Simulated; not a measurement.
## Single-point calculation, with input and output: BaTiO3

The run: single-point calculation of BaTiO3 (P4mm, 5 atoms in the cell). Method and program: DFT PBE, scalar-relativistic, plane waves, PAW, no spin polarisation.

The structure derives from a Materials Project entry. It belongs to a series of runs on one base structure; here: band edges sought over the zone.

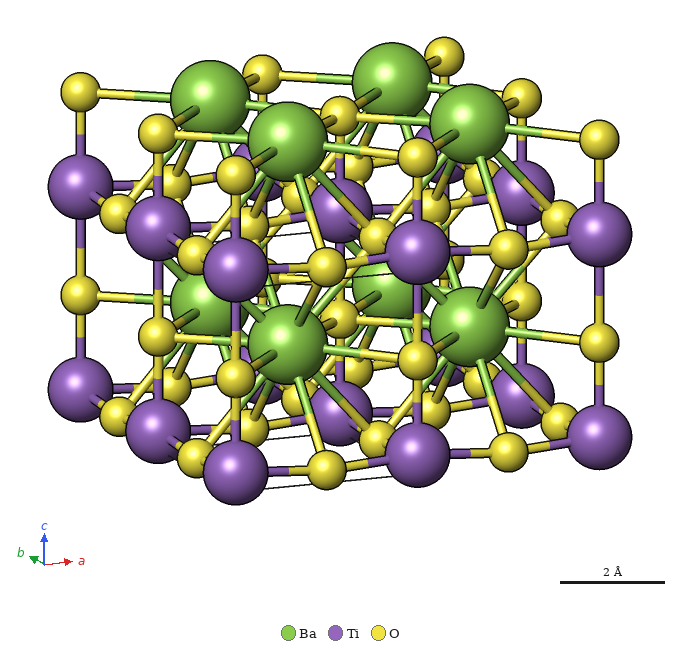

Fig. 1: The structure as given in the input (ball-and-stick view of the cell of the calculation, repeated 2 × 2 × 2, seen slightly off an axis). An atom can appear more than once, as a periodic image.

Input file:
```yaml
crystal:
  lattice:
    - [3.8061045554, 0.0, 0.0]
    - [0.0, 3.8061045554, 0.0]
    - [0.0, 0.0, 4.0114609321]
  atoms:
    - { symbol: Ba, position: [0.5, 0.5, 0.5795045534] }
    - { symbol: Ti, position: [0.0, 0.0, 0.0941531565] }
    - { symbol: O, position: [0.0, 0.5, 0.0630344283] }
    - { symbol: O, position: [0.5, 0.0, 0.0630344283] }
    - { symbol: O, position: [0.0, 0.0, 0.5602704236] }
basis:
  ecutwfc: 420
kpoints:
  mp_grid: { grid: [8, 8, 6] }
  band_path: { path: [VBM, CBM], npoints: 2 }
hamiltonian:
  xc: pbe
scf:
  occupations: { method: gaussian, width: 0.02 }
output:
  forces: true
  stress: true
  eigenvalues: true
checkpoint:
  read: start.run
  write: ck
  compress: false
  write_wavefunctions: false
  write_every: 100000
```

Run on 1 thread of Arm Neoverse V2, 24 GiB of memory available, shared host.

Launch command:
```bash
dft run input.yaml --threads 1 --pin off --max-ram 2560MiB --backend cpu --events-out ev --progress --plain --runs-dir out
```

What the program printed:
```
Engine: dft, aarch64-unknown-linux-gnu
Pseudopotentials: kind: paw
Pseudopotential: Ba, paw, valence charge 10, recommended cutoff 420 eV (normal), Ba.paw
Pseudopotential: Ti, paw, valence charge 12, recommended cutoff 420 eV (normal), Ti.paw
Pseudopotential: O, paw, valence charge 6, recommended cutoff 420 eV (normal), O.paw
Functional definition: PBE
  parameter kappa = 0.804
  parameter beta = 0.06672455060314922
  exchange = pbe_x(kappa = kappa, mu = beta*pi^2/3)
  correlation = pbe_c(beta = beta)
Crystal: 5 atoms, lattice volume = 58.112 Å³
Basis set: ecut = 420 eV, 1141 PW (Γ), exchange–correlation on 54×54×54 points (8 copies of the dense FFT grid, shifted against one another)
Bands: 25, of which v1, the nominal top of the filled ones, is band 20 counted from 1 (19 counted from 0)
Symmetry: 8 space group operations
Space group: P4mm (ITA 99), of the structure as read, at distance tolerance 3.9e-5 Å
k-points: 60 of 384 (time reversal used)
Non-local potential: Ba, projectors of the file, l = 0: 3, l = 1: 2, l = 2: 2, l = 3: 2
Non-local potential: Ti, projectors of the file, l = 0: 3, l = 1: 2, l = 2: 3, l = 3: 1
Non-local potential: O, projectors of the file, l = 0: 2, l = 1: 2, l = 2: 1
PAW form: soft (Blöchl's): semilocal exchange-correlation on the pseudo side does not see the compensation charge
PAW one-centre angular grid: Ba, 194 points (default); XC on 64 Gauss nodes
PAW one-centre angular grid: Ti, 590 points (default); XC on 64 Gauss nodes
PAW one-centre angular grid: O, 110 points (default); XC on 64 Gauss nodes
Initial density: read from a saved state, or passed on in memory by an earlier SCF of this step, an earlier step, the calling program or the single point that the run made first
Stability of the state it starts from, as read at its close in the unpolarized treatment: not read negative (Ritz values of 1 − χ₀K, real part plus size of imaginary part, from 1.0 to 4.2, by its mixing steps under the symmetry group of the SCF that read it)
Initial wavefunctions: pseudopotential atomic-orbital guess
Functional: x = pbe(κ = 0.804, μ = 0.2195149727645171), c = pbe(β = 0.06672455060314922)
iter 1 solved again at ethr=1.33e-8 eV; its pass at ethr=3.10e-3 eV (dr2=5.32e-6 eV) is discarded
SCF iter   1: F=—  HF=-10159.038663 eV  |F-HF|=—  |Δ(HF+E_count)|=         —  Δρ=2.25e-7  dr2=1.70e-11  ethr=1.33e-8  ⟨swp⟩=3.8  Hψ=12270  notcnv=0
eigensolver tolerance schedule: the retry pair's looser diagonalisation over-reported the residual by 313590.22 of it (diagonalisation noise at an unbounded share of the residual, at the tolerance the schedule requests for it); recorded, not acted on — ethr = c·dr2/N_el stays at c = 1.0e-1
preconditioner: auto → Resta (q_TF=auto, 2.564 Å⁻¹)  ε∞=5.8  [insulator: Δε(μ)=2.025 eV  Ē_g=12.640 eV  σ=0.020 eV  W_gap=1.00  n_scr=18 (ndim 8)  ℏωp=27.6 eV  f_vac=0.000  D(μ)=0.00/eV (n_scr^D=0)  ε∞_Penn≈5.8]
SCF iter   2: F=-10159.038663 eV  HF=-10159.038663 eV  |F-HF|=7.28e-12  |Δ(HF+E_count)|=   1.40e-9  Δρ=1.74e-7  dr2=1.46e-11  ethr=1.00e-12  ⟨swp⟩=6.7  Hψ=6760  notcnv=0
SCF 1 converged in 2 iterations: F = -10159.038663 eV  dr2 = 1.46e-11
  greatest PAW one-centre occupation: 0.999 electrons in one spin orbital (limit 2), on the Ti atom at site 1 (counted from 0), in its partial waves of l = 0
NSCF: frozen V_eff on 40 k-points
NSCF: frozen V_eff on 40 k-points
NSCF: frozen V_eff on 40 k-points
NSCF: frozen V_eff on 40 k-points
NSCF: frozen V_eff on 35 k-points
NSCF: frozen V_eff on 11 k-points
NSCF: frozen V_eff on 10 k-points
NSCF: frozen V_eff on 10 k-points
NSCF: frozen V_eff on 10 k-points
NSCF: frozen V_eff on 5 k-points
NSCF: frozen V_eff on 3 k-points
SCF converged after 2 iterations
Free energy (F): -10159.038663 eV
Harris-Foulkes:  -10159.038663 eV  (|F-HF|=7.28e-12)
Internal energy: -10159.038663 eV  (E = F + TS)
E sigma→0 (E₀):  -10159.038663 eV
Fermi energy:    12.917284 eV
--- Per-component energies (eV) ---
  E_band       = -79.727539
  E_kinetic    = 983.304628
  E_local      = -1984.408400  (includes V_loc(G=0)·N_el)
  E_nonlocal   = 204.728704
  E_hartree    = 789.435970
  E_xc         = -494.959586
  E_vxc        = -550.921949  (∫ρ·V_xc dr)
  E_paw        = -6746.433847  (= ΣΔE_a)
  E_vpaw       = -311.309853  (= ΣTr[D̂ρ^β])
  E_aug_tail   = 0.007461  (compensation charges beyond the density's cutoff)
  E_ewald      = -2910.713593
  E_smearing   = -0.000000  (= −TS)
  E_closure    = -0.000000  (closes the sum)
  Σ components = -10159.038663   (vs F -10159.038663, Δ=0.00e0)
--- Forces (eV/Å), atoms counted from 1 ---
  atom   1  Ba    -0.00000000     0.00000000    -0.00491656
  atom   2  Ti     0.00000000     0.00000000     0.00242118
  atom   3  O     -0.00000000     0.00000000     0.00434740
  atom   4  O      0.00000000     0.00000000     0.00434740
  atom   5  O      0.00000000     0.00000000    -0.00620717
  max |Σ_I F_I| component: 7.75e-6 eV/Å
--- Stress (GPa, compression-positive) ---
       28.813147       0.000000      -0.000000
        0.000000      28.813147       0.000000
       -0.000000       0.000000      17.232909
  P = ⅓ Tr σ = 24.9531 GPa (249.531 kbar)
--- Band table (eV; the first three rows and the last of 60) ---
  k-point 0: bands = ["-44.2242", "-20.5379", "-20.5379", "-20.5350", "-12.6714", "-5.3082", "-4.7274", "-4.5635", "1.9830", "2.1870", "2.1870", "9.5378", "9.5989", "9.5989", "10.3537", "10.4657", "10.4657", "11.5371", "11.6238", "11.6238", "13.9299", "14.1577", "14.1577", "16.5315", "16.6762"]
  k-point 1: bands = ["-44.2239", "-20.5496", "-20.5373", "-20.5373", "-12.6300", "-5.4211", "-4.7196", "-4.4831", "2.1795", "2.2289", "2.2289", "9.0957", "9.4380", "9.4380", "10.1443", "10.3096", "10.3096", "10.9467", "11.5211", "11.5211", "13.9597", "14.5750", "14.5750", "16.8059", "17.2305"]
  k-point 2: bands = ["-44.2235", "-20.5786", "-20.5361", "-20.5361", "-12.5446", "-5.6760", "-4.7039", "-4.2680", "2.3162", "2.3162", "2.5737", "8.2425", "9.0753", "9.0753", "9.7778", "10.0723", "10.1374", "10.1374", "11.3254", "11.3254", "14.0209", "15.3360", "15.3360", "16.8258", "18.2597"]
  k-point 59: bands = ["-44.2193", "-20.6311", "-20.6311", "-20.5793", "-12.2275", "-4.3030", "-4.2571", "-4.2571", "1.0528", "1.0528", "1.2801", "7.1260", "7.4987", "7.9202", "9.2002", "9.6499", "9.6499", "11.6545", "11.6545", "11.9047", "16.6135", "16.6135", "16.8462", "18.9753", "18.9753"]
```

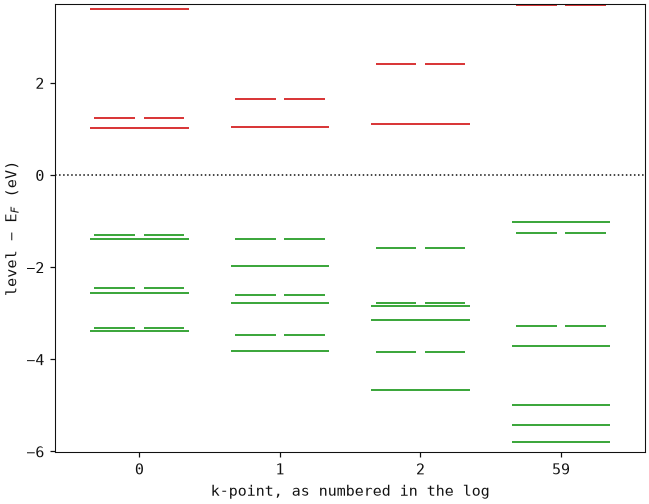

Fig. 2: Kohn–Sham levels near the Fermi level (dotted) at the few k-points that the log prints; levels within 0.02 eV of each other stand side by side. Among these points the highest filled and lowest empty levels are 2.03 eV apart, which is the gap on the mesh.

Summary:

```csv
quantity,value
outcome,converged
space group (tolerance 0.01 Å),P4mm (99)
electrons treated,40
free energy,−10159.0387 eV
Fermi energy,12.917 eV
gap on the k-point mesh,2.03 eV
gap on the band path,2.03 eV
pressure,24.95 GPa
largest force (length of the vector),0.006 eV/Å
wall time,23 s
peak memory,0.38 GiB
```

The cell is under a pressure of 25 GPa at this level, so it is not at its equilibrium volume.
